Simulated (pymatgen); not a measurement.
# MnF₃ seen with X-rays and with neutrons

MnF₃ (space group C2/m, No. 12), a = 5.587 Å, b = 8.871 Å, c = 4.772 Å and β = 90.8° (computed by DFT). Both patterns were computed from this one structure by kinematic theory, for Cu Kα₁ radiation (1.5406 Å) and neutrons of 1.594 Å (nuclear scattering alone). The axis Q = 4π sin θ/λ doesn’t depend on the wavelength, so lines of the same planes stand at the same place.

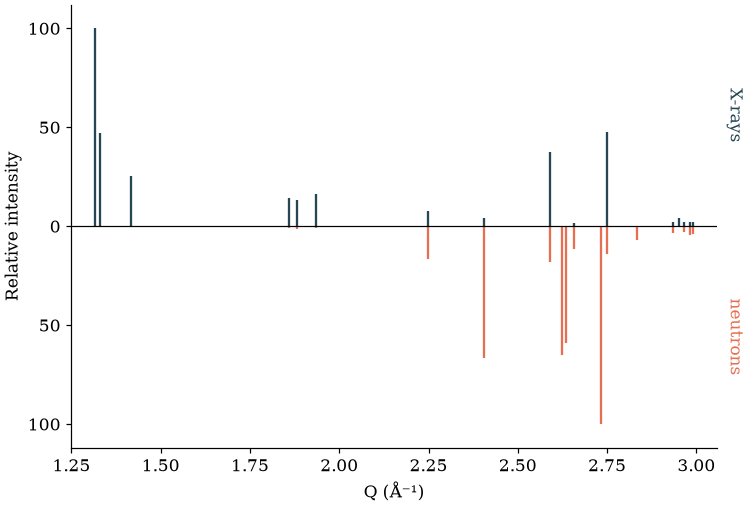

In the range that both cover, (001) (d = 4.771 Å) is the strongest line with X-rays and (131̄) (d = 2.299 Å) with neutrons. (130) goes from 4 % with X-rays to 67 % with neutrons. (131) goes from 48 % with X-rays to 14 % with neutrons. X-rays scatter from electrons, so Mn with 25 of them outweighs F with 9, and the atoms' scattering falls off towards high Q. Neutrons scatter from nuclei, without such a fall-off, and with scattering lengths that have nothing to do with the number of electrons: −3.7 fm for Mn and 5.7 fm for F. The negative sign of Mn means a phase opposite to that of the other nuclei. The X-ray pattern was computed with B factors of 0.2 to 0.4 Å², the neutron pattern with the atoms at rest. Both patterns are scaled to their strongest line in the range shown; lines under about 0.5 % are missing. Whether MnF₃ takes this structure at room conditions isn't tested here.

Run times and hardware (pymatgen, MnF3), all on 1 thread of Arm Neoverse V2, shared host:

| run | wall time |
| --- | --- |
| X-ray powder pattern | 1.1 s |
| neutron powder pattern | 1.1 s |
